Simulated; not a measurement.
# SiHO+ (triplet): correlated methods under varied settings

Aim: run SiHO+ (triplet) at one geometry under a spread of methods and options, and see what each costs and gives.

Method: the settings change from run to run; program: unnamed code, Gaussian basis.

30 further runs of the same task are left out: 9 for a known fault of the program, 6 that didn't finish, 15 set aside as unsound or not needed.

**1. The geometry**

The geometry is a PBE0/def2-TZVP stationary point (not a proven minimum) of the parent state, kept for this charge and spin.

3 atoms, charge 1, spin multiplicity 3.

Atoms are counted from 1 here; the program's logs count them from 0.

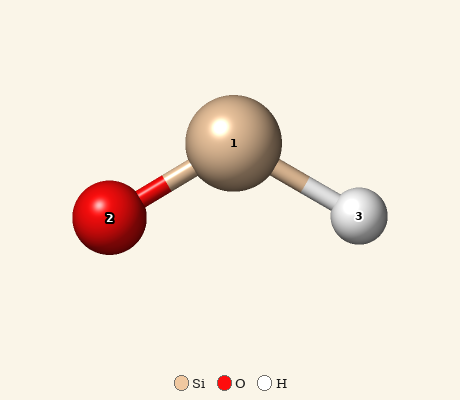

The geometry (silicon light orange, oxygen red, hydrogen white); atoms are numbered from 1 in the order of the file.

**2. CCSD on ROHF/6-31G***

in.yaml reads:

```yaml
crystal:
  periodic: [false, false, false]
  atoms:
    - {symbol: Si, position_ang: [0.000000, -0.101589, 0.514766]}
    - {symbol: O, position_ang: [0.000000, 0.107669, -0.993765]}
    - {symbol: H, position_ang: [0.000000, 1.121646, 1.430812]}
basis:
  gaussian: {orbitals: "6-31G*"}
total_charge: 1
magnetization: {spin_polarized: false, initial_magnetization: 2}
correlation: {method: ccsd, electrons: outside_noble_gas}
scf: {lower_state_search: full}
```

On the command line:

```sh
$ dft run in.yaml --threads 1 --pin off --events-out ev --progress --plain --max-ram 2393MiB
```

The log of the run:

```text
Functional definition: HF
  name "HF"
  cite "Fock, Z. Phys. 61, 126 (1930) doi:10.1007/BF01340294"
  parent pbe
  exchange = exact_x
  correlation = 0
324 factors; integrals over basis functions are off by at most 8.3e-4 eV
mean field evaluation 1: about -9886.6406 eV, gradient 7.3e1 eV
mean field evaluation 2: about -9886.6665 eV, gradient 7.2e1 eV
mean field evaluation 4: about -9900.2602 eV, gradient 1.6e1 eV
mean field evaluation 8: about -9903.6118 eV, gradient 1.6e0 eV
mean field evaluation 16: about -9903.7788 eV, gradient 2.1e-1 eV
mean field evaluation 32: about -9903.7166 eV, gradient 1.0e0 eV
mean field evaluation 64: about -9903.7822 eV, gradient 6.2e-2 eV
mean field evaluation 96: about -9900.9445 eV, gradient 5.7e0 eV
mean field evaluation 128: about -9889.9647 eV, gradient 1.0e1 eV
mean field evaluation 160: about -9900.4693 eV, gradient 9.1e0 eV
mean field evaluation 192: about -9903.3702 eV, gradient 1.1e0 eV
mean field evaluation 224: about -9903.4245 eV, gradient 1.7e-4 eV
mean field evaluation 256: about -9903.7823 eV, gradient 1.5e-6 eV
mean field evaluation 288: about -9903.4018 eV, gradient 1.2e0 eV
mean field evaluation 320: about -9897.5028 eV, gradient 5.3e0 eV
mean field evaluation 352: about -9891.5198 eV, gradient 4.1e1 eV
mean field evaluation 384: about -9903.7820 eV, gradient 6.4e-2 eV
mean field evaluation 416: about -9900.3567 eV, gradient 3.5e-1 eV
mean field evaluation 448: about -9901.9456 eV, gradient 6.2e0 eV
mean field evaluation 480: about -9895.5339 eV, gradient 1.1e1 eV
mean field evaluation 512: about -9895.5881 eV, gradient 4.0e0 eV
mean field evaluation 544: about -9895.9953 eV, gradient 1.0e-1 eV
mean field evaluation 576: about -9887.3228 eV, gradient 5.8e1 eV
mean field evaluation 608: about -9890.5461 eV, gradient 2.1e-1 eV
mean field evaluation 640: about -9891.3799 eV, gradient 1.5e0 eV
mean field evaluation 672: about -9890.4925 eV, gradient 1.5e0 eV
mean field evaluation 704: about -9899.2389 eV, gradient 9.2e0 eV
mean field evaluation 736: about -9902.2019 eV, gradient 2.5e0 eV
mean field evaluation 768: about -9899.8179 eV, gradient 1.5e0 eV
mean field -9903.78232770 eV, -363.9572875182 hartree, gradient 1.5e-6 eV, S^2 2.000000; 16 other end points of the search recorded, 0 dependent functions left out
mean field evaluation 800: about -9903.8722 eV, gradient 1.0e0 eV
mean field evaluation 832: about -9903.5969 eV, gradient 3.0e-4 eV
mean field evaluation 864: about -9893.4692 eV, gradient 1.0e1 eV
mean field evaluation 896: about -9896.0439 eV, gradient 3.1e0 eV
determinant -9903.78232770 eV, -363.9572875182 hartree, with singles and doubles -9909.51455260 eV, -364.1679428980 hartree
determinant -9903.42449690 eV, -363.9441374790 hartree, with singles and doubles -9909.14009330 eV, -364.1541817725 hartree
determinant -9901.98524295 eV, -363.8912458719 hartree, with singles and doubles -9908.13281903 eV, -364.1171651258 hartree
determinant -9900.36127158 eV, -363.8315660248 hartree, with singles and doubles -9906.57351337 eV, -364.0598616996 hartree
determinant -9903.78232770 eV, -363.9572875182 hartree, with singles and doubles -9909.52284405 eV, -364.1682476029 hartree
determinant -9903.42449690 eV, -363.9441374790 hartree, with singles and doubles -9909.14190121 eV, -364.1542482119 hartree
6 core orbitals not correlated: weight in the atoms' cores, before any rotation towards them, 1.000 or more for the frozen orbitals, at most 0.000 for the correlated occupied ones
reference -9903.78232770 eV, -363.9572875182 hartree; 6, 4 occupied and 24, 26 virtual orbitals, 324 factors
second order -4.96650838 eV of doubles, -0.09695040 eV of singles
cycle   1  -5.74051295 eV  change    3.4e-6 eV  update   3.4e-6
Total energy: -9909.52284065 eV, -364.1682474779 hartree
```

Run time: 1.9 s. Hardware: 1 thread of Intel Xeon 6975P-C, shared host.

From the report: correlation -5.7405 eV; T1 0.034; largest double amplitude 0.06.

**3. CCSDT/cc-pVDZ**

in.yaml reads:

```yaml
crystal:
  periodic: [false, false, false]
  atoms:
    - {symbol: Si, position_ang: [0.000000, -0.101589, 0.514766]}
    - {symbol: O, position_ang: [0.000000, 0.107669, -0.993765]}
    - {symbol: H, position_ang: [0.000000, 1.121646, 1.430812]}
basis:
  gaussian: {orbitals: cc-pVDZ}
total_charge: 1
magnetization: {spin_polarized: true, initial_magnetization: 2}
hamiltonian: {xc: {name: r2SCAN}}
correlation: {method: ccsdt, electrons: valence}
scf: {lower_state_search: full}
```

Same command.

The log of the run:

```text
Functional definition: r2SCAN
  name "r2SCAN"
  cite "Furness, Kaplan, Ning, Perdew & Sun, J. Phys. Chem. Lett. 11, 8208 (2020) doi:10.1021/acs.jpclett.0c02405"
  cite "Furness, Kaplan, Ning, Perdew & Sun, J. Phys. Chem. Lett. 11, 9248 (2020) doi:10.1021/acs.jpclett.0c03077"
  parent r2scan
  parameter k0 = 0.174
  parameter k1 = 0.065
  parameter a1 = 4.9479
  exchange = r2scan_x(k0 = k0, k1 = k1, a1 = a1)
  correlation = r2scan_c
654 factors; integrals over basis functions are off by at most 1.5e-7 eV
mean field evaluation 1: about -9895.8417 eV, gradient 7.9e1 eV
mean field evaluation 2: about -9895.8346 eV, gradient 7.9e1 eV
mean field evaluation 4: about -9916.6160 eV, gradient 3.2e1 eV
mean field evaluation 8: about -9926.0356 eV, gradient 7.9e-1 eV
mean field evaluation 16: about -9926.0312 eV, gradient 1.4e-3 eV
mean field evaluation 32: about -9925.8700 eV, gradient 1.5e0 eV
mean field evaluation 64: about -9725.6134 eV, gradient 1.1e2 eV
mean field evaluation 96: about -9925.9454 eV, gradient 3.4e0 eV
mean field evaluation 128: about -9926.0312 eV, gradient 5.3e-4 eV
mean field evaluation 160: about -9898.0958 eV, gradient 3.5e1 eV
mean field evaluation 192: about -9926.0311 eV, gradient 3.1e-2 eV
mean field evaluation 224: about -9926.0312 eV, gradient 2.4e-6 eV
mean field -9926.03116067 eV, -364.7749170492 hartree, gradient 2.2e-6 eV, S^2 2.009490; 12 other end points of the search recorded, 0 dependent functions left out
6 core orbitals not correlated: weight in the atoms' cores, before any rotation towards them, 1.000 or more for the frozen orbitals, at most 0.000 for the correlated occupied ones
reference -9903.76660964 eV, -363.9567098900 hartree; 6, 4 occupied and 25, 27 virtual orbitals, 654 factors
second order -5.78321818 eV of doubles, -0.29751469 eV of singles
cycle   1  -6.07769863 eV  change    1.3e-4 eV  update   9.4e-2
cycle   2  -6.37918050 eV  change   -3.0e-1 eV  update   5.9e-2
cycle   3  -6.56035422 eV  change   -1.8e-1 eV  update   1.9e-2
cycle   4  -6.57630708 eV  change   -1.6e-2 eV  update   9.8e-3
cycle   5  -6.57366279 eV  change    2.6e-3 eV  update   7.0e-3
cycle   6  -6.58050780 eV  change   -6.8e-3 eV  update   4.4e-3
cycle   7  -6.58666183 eV  change   -6.2e-3 eV  update   3.3e-3
cycle   8  -6.58671768 eV  change   -5.6e-5 eV  update   2.3e-3
cycle   9  -6.58714285 eV  change   -4.3e-4 eV  update   1.5e-3
cycle  10  -6.58819777 eV  change   -1.1e-3 eV  update   1.1e-3
cycle  11  -6.58808127 eV  change    1.2e-4 eV  update   7.0e-4
cycle  12  -6.58824960 eV  change   -1.7e-4 eV  update   4.9e-4
cycle  13  -6.58840112 eV  change   -1.5e-4 eV  update   3.6e-4
cycle  14  -6.58838104 eV  change    2.0e-5 eV  update   2.7e-4
cycle  15  -6.58867340 eV  change   -2.9e-4 eV  update   2.0e-4
cycle  16  -6.58877718 eV  change   -1.0e-4 eV  update   1.4e-4
cycle  17  -6.58869701 eV  change    8.0e-5 eV  update   9.7e-5
cycle  18  -6.58866816 eV  change    2.9e-5 eV  update   6.0e-5
cycle  19  -6.58865632 eV  change    1.2e-5 eV  update   4.0e-5
cycle  20  -6.58861965 eV  change    3.7e-5 eV  update   2.3e-5
cycle  21  -6.58863558 eV  change   -1.6e-5 eV  update   1.4e-5
cycle  22  -6.58864252 eV  change   -6.9e-6 eV  update   9.2e-6
cycle  23  -6.58864551 eV  change   -3.0e-6 eV  update   7.0e-6
cycle  24  -6.58865087 eV  change   -5.4e-6 eV  update   4.6e-6
cycle  25  -6.58865293 eV  change   -2.1e-6 eV  update   2.8e-6
cycle  26  -6.58865410 eV  change   -1.2e-6 eV  update   1.9e-6
cycle  27  -6.58865637 eV  change   -2.3e-6 eV  update   1.2e-6
cycle  28  -6.58865698 eV  change   -6.0e-7 eV  update   8.3e-7
cycle  29  -6.58865728 eV  change   -3.1e-7 eV  update   5.0e-7
Total energy: -9910.35526692 eV, -364.1988385791 hartree
```

It took 9 s on 1 thread of Intel Xeon 6975P-C, shared host.

From the report: ⟨S²⟩ of the determinant 2.009 (pure triplet: 2.00); correlation -6.5887 eV; T1 0.020; largest double amplitude 0.07. The orbitals are Kohn-Sham ones, so correlation energy and T1 don't compare with those on Hartree-Fock orbitals.

**4. CCSD on UHF/cc-pVDZ**

Changes to in.yaml since step 3:

```diff
@@ -10,4 +10,3 @@
 magnetization: {spin_polarized: true, initial_magnetization: 2}
-hamiltonian: {xc: {name: r2SCAN}}
-correlation: {method: ccsdt, electrons: valence}
-scf: {lower_state_search: full}
+correlation: {method: ccsd, electrons: all, diis_vectors: 12}
+scf: {lower_state_search: light}
```

The command is unchanged.

The log of the run:

```text
Functional definition: HF
  name "HF"
  cite "Fock, Z. Phys. 61, 126 (1930) doi:10.1007/BF01340294"
  parent pbe
  exchange = exact_x
  correlation = 0
356 factors; integrals over basis functions are off by at most 1.0e-3 eV
mean field evaluation 1: about -9888.2037 eV, gradient 5.3e1 eV
mean field evaluation 2: about -9888.2660 eV, gradient 5.3e1 eV
mean field evaluation 4: about -9901.8695 eV, gradient 6.5e0 eV
mean field evaluation 8: about -9903.8626 eV, gradient 1.5e0 eV
mean field evaluation 16: about -9904.2708 eV, gradient 8.8e-2 eV
mean field evaluation 32: about -9904.1478 eV, gradient 7.3e-1 eV
mean field evaluation 64: about -9903.9397 eV, gradient 7.5e-1 eV
mean field evaluation 96: about -9903.2916 eV, gradient 8.7e0 eV
mean field evaluation 128: about -9900.0263 eV, gradient 6.9e0 eV
mean field evaluation 160: about -9904.2709 eV, gradient 3.6e-6 eV
mean field evaluation 192: about -9903.9072 eV, gradient 7.0e-4 eV
mean field evaluation 224: about -9899.7575 eV, gradient 3.0e1 eV
mean field evaluation 256: about -9903.9072 eV, gradient 4.0e-3 eV
mean field evaluation 288: about -9899.7375 eV, gradient 1.8e1 eV
mean field evaluation 320: about -9900.8765 eV, gradient 1.3e-2 eV
mean field evaluation 352: about -9896.7997 eV, gradient 8.0e0 eV
mean field evaluation 384: about -9902.5969 eV, gradient 5.1e-1 eV
mean field evaluation 416: about -9897.0874 eV, gradient 4.8e0 eV
mean field evaluation 448: about -9896.7133 eV, gradient 8.2e0 eV
mean field evaluation 480: about -9896.8615 eV, gradient 3.2e-3 eV
mean field evaluation 512: about -9893.8272 eV, gradient 8.5e-4 eV
mean field evaluation 544: about -9893.6534 eV, gradient 9.5e-2 eV
mean field evaluation 576: about -9904.1101 eV, gradient 1.1e0 eV
mean field evaluation 608: about -9904.2709 eV, gradient 1.2e-3 eV
mean field evaluation 640: about -9902.5989 eV, gradient 7.9e-4 eV
mean field -9904.27094761 eV, -363.9752439689 hartree, gradient 3.6e-6 eV, S^2 2.016903; 11 other end points of the search recorded, 0 dependent functions left out
determinant -9904.27094761 eV, -363.9752439689 hartree, with singles and doubles -9910.44249407 eV, -364.2020441178 hartree
determinant -9903.90721003 eV, -363.9618768591 hartree, with singles and doubles -9910.05471616 eV, -364.1877935427 hartree
determinant -9902.59894710 eV, -363.9137990834 hartree, with singles and doubles -9909.07727555 eV, -364.1518732628 hartree
determinant -9901.16029569 eV, -363.8609296193 hartree, with singles and doubles -9907.49197328 eV, -364.0936144787 hartree
determinant -9900.87655506 eV, -363.8505023432 hartree, with singles and doubles -9907.15196058 eV, -364.0811192425 hartree
determinant -9904.27094761 eV, -363.9752439689 hartree, with singles and doubles -9910.45007804 eV, -364.2023228238 hartree
determinant -9903.90721003 eV, -363.9618768591 hartree, with singles and doubles -9910.05619472 eV, -364.1878478786 hartree
reference -9904.27094761 eV, -363.9752439689 hartree; 12, 10 occupied and 25, 27 virtual orbitals, 356 factors
second order -5.49343012 eV of doubles, -0.00000000 eV of singles
cycle   1  -6.17912723 eV  change    3.2e-6 eV  update   3.6e-6
Total energy: -9910.45007485 eV, -364.2023227064 hartree
```

Wall time 5.5 s (1 thread of Intel Xeon 6975P-C, shared host).

From the report: ⟨S²⟩ of the determinant 2.017 (pure triplet: 2.00); correlation -6.1791 eV; T1 0.019; largest double amplitude 0.05.

**5. CCSD(T) on ROHF/cc-pVDZ**

Changes to in.yaml since step 4:

```diff
@@ -9,4 +9,4 @@
 total_charge: 1
-magnetization: {spin_polarized: true, initial_magnetization: 2}
-correlation: {method: ccsd, electrons: all, diis_vectors: 12}
-scf: {lower_state_search: light}
+magnetization: {spin_polarized: false, initial_magnetization: 2}
+correlation: {method: ccsd_t, electrons: all}
+accuracy: high
```

The command is unchanged.

The log of the run:

```text
Functional definition: HF
  name "HF"
  cite "Fock, Z. Phys. 61, 126 (1930) doi:10.1007/BF01340294"
  parent pbe
  exchange = exact_x
  correlation = 0
726 factors; integrals over basis functions are off by at most 3.5e-9 eV
mean field evaluation 1: about -9887.2356 eV, gradient 7.1e1 eV
mean field evaluation 2: about -9887.2460 eV, gradient 7.1e1 eV
mean field evaluation 4: about -9900.7846 eV, gradient 1.5e1 eV
mean field evaluation 8: about -9903.9333 eV, gradient 1.4e0 eV
mean field evaluation 16: about -9904.1024 eV, gradient 1.9e-4 eV
mean field evaluation 32: about -9904.0925 eV, gradient 5.4e-1 eV
mean field evaluation 64: about -9904.0700 eV, gradient 7.7e-1 eV
mean field evaluation 96: about -9896.6140 eV, gradient 9.4e0 eV
mean field evaluation 128: about -9902.4168 eV, gradient 5.3e0 eV
mean field evaluation 160: about -9901.4644 eV, gradient 1.6e1 eV
mean field evaluation 192: about -9900.7278 eV, gradient 1.4e-2 eV
mean field evaluation 224: about -9898.0120 eV, gradient 1.6e0 eV
mean field evaluation 256: about -9900.3636 eV, gradient 1.9e0 eV
mean field evaluation 288: about -9893.7252 eV, gradient 1.4e1 eV
mean field evaluation 320: about -9894.3361 eV, gradient 3.0e0 eV
mean field evaluation 352: about -9896.3262 eV, gradient 1.2e-2 eV
mean field evaluation 384: about -9896.3928 eV, gradient 2.9e-1 eV
mean field evaluation 416: about -9894.6780 eV, gradient 7.2e0 eV
mean field evaluation 448: about -9890.3552 eV, gradient 1.7e0 eV
mean field evaluation 480: about -9891.6198 eV, gradient 4.5e-4 eV
mean field evaluation 512: about -9903.3574 eV, gradient 1.3e1 eV
mean field evaluation 544: about -9889.8115 eV, gradient 3.0e1 eV
mean field evaluation 576: about -9900.4425 eV, gradient 2.6e-2 eV
mean field -9904.10241267 eV, -363.9690504238 hartree, gradient 2.3e-8 eV, S^2 2.000000; 10 other end points of the search recorded, 0 dependent functions left out
mean field evaluation 608: about -9904.2711 eV, gradient 9.3e-4 eV
mean field evaluation 640: about -9900.9263 eV, gradient 2.5e0 eV
determinant -9904.10241267 eV, -363.9690504238 hartree, with singles and doubles -9910.43790468 eV, -364.2018754609 hartree
determinant -9903.72911608 eV, -363.9553320272 hartree, with singles and doubles -9910.04956258 eV, -364.1876041518 hartree
determinant -9902.33469620 eV, -363.9040880418 hartree, with singles and doubles -9909.07225497 eV, -364.1516887599 hartree
determinant -9900.72779071 eV, -363.8450353542 hartree, with singles and doubles -9907.50858175 eV, -364.0942248289 hartree
determinant -9904.10241267 eV, -363.9690504238 hartree, with singles and doubles -9910.44656847 eV, -364.2021938492 hartree
determinant -9903.72911608 eV, -363.9553320272 hartree, with singles and doubles -9910.05139334 eV, -364.1876714312 hartree
mean field evaluation 672: about -9904.0996 eV, gradient 4.1e-1 eV
reference -9904.10241267 eV, -363.9690504238 hartree; 12, 10 occupied and 25, 27 virtual orbitals, 726 factors
second order -5.54934432 eV of doubles, -0.10162805 eV of singles
cycle   1  -6.34415112 eV  change    4.7e-6 eV  update   3.8e-6
cycle   2  -6.34415205 eV  change   -9.3e-7 eV  update   2.4e-6
cycle   3  -6.34415254 eV  change   -4.9e-7 eV  update   1.5e-6
cycle   4  -6.34415383 eV  change   -1.3e-6 eV  update   4.7e-7
cycle   5  -6.34415395 eV  change   -1.2e-7 eV  update   2.1e-7
cycle   6  -6.34415376 eV  change    1.9e-7 eV  update   1.2e-7
cycle   7  -6.34415364 eV  change    1.1e-7 eV  update   9.1e-8
cycle   8  -6.34415362 eV  change    1.8e-8 eV  update   7.5e-8
cycle   9  -6.34415358 eV  change    4.5e-8 eV  update   6.4e-8
cycle  10  -6.34415355 eV  change    3.2e-8 eV  update   5.2e-8
cycle  11  -6.34415353 eV  change    1.9e-8 eV  update   4.5e-8
cycle  12  -6.34415353 eV  change   -2.9e-9 eV  update   3.7e-8
cycle  13  -6.34415353 eV  change   -2.8e-9 eV  update   3.1e-8
cycle  14  -6.34415324 eV  change    2.9e-7 eV  update   7.8e-8
cycle  15  -6.34415321 eV  change    3.1e-8 eV  update   3.3e-8
cycle  16  -6.34415318 eV  change    2.7e-8 eV  update   1.7e-8
cycle  17  -6.34415318 eV  change    5.3e-9 eV  update   1.0e-8
cycle  18  -6.34415318 eV  change   2.1e-10 eV  update   3.9e-9
cycle  19  -6.34415318 eV  change   3.5e-10 eV  update   1.6e-9
perturbative correction -0.15207922 eV, -0.0055888083 hartree
Total energy: -9910.59864507 eV, -364.2077825612 hartree
```

Wall time 8 s (1 thread of Intel Xeon 6975P-C, shared host).

From the report: correlation -6.4962 eV; T1 0.023; largest double amplitude 0.05.

[end of part 1 of 2]
